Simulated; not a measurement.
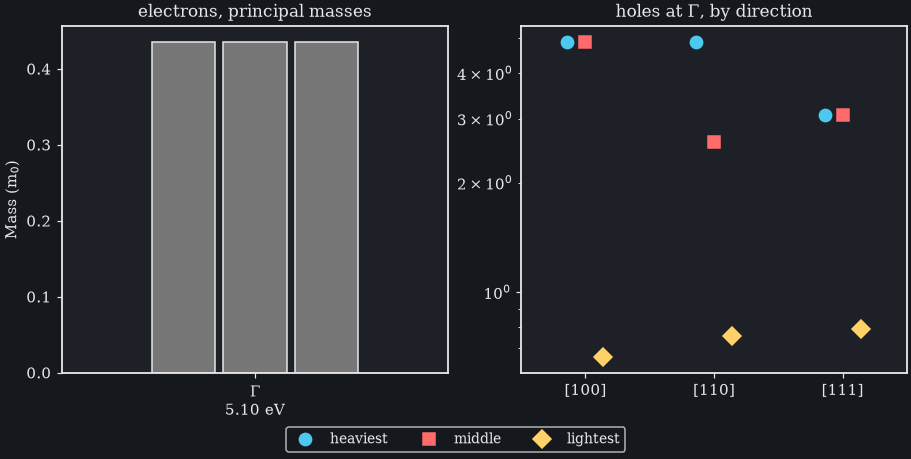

Effective masses at the band extrema of rocksalt KCl, space group Fm-3m (No. 225), 2 atoms in the primitive cell, in a cell relaxed beforehand (cubic a = 6.243 Å), in units of the free-electron mass, from finite differences of the levels. Left, the three principal masses of each conduction valley, with its energy above the valence top; right, the masses of the bands that meet at the valence top.

Computed with an electronic-structure code: PBEsol, all-electron LAPW, no spin polarisation, no spin-orbit coupling, 6×6×6 k mesh.

What are the masses of the lowest valley?

Answer. It lies at Γ, 5.10 eV above the valence top, and is isotropic with m* = 0.435.

How do the hole masses depend on direction?

Answer. Along [100] 4.88, 4.88 and 0.664; along [110] 4.88, 2.58 and 0.756; along [111] 3.06, 3.06 and 0.792.

LDA, GGA and most meta-GGA functionals understate gaps. Without spin-orbit coupling the bands that meet at the top aren't the heavy and light holes of experiment. An understated gap makes light masses too light.

A run of the calculation behind this (2 atoms in its input) took 2.4 s (wall time) on one thread of Intel Xeon Platinum 8488C (Sapphire Rapids), with a peak memory of 0.26 GiB. The host was shared, so the time is rough. The program was a development build.
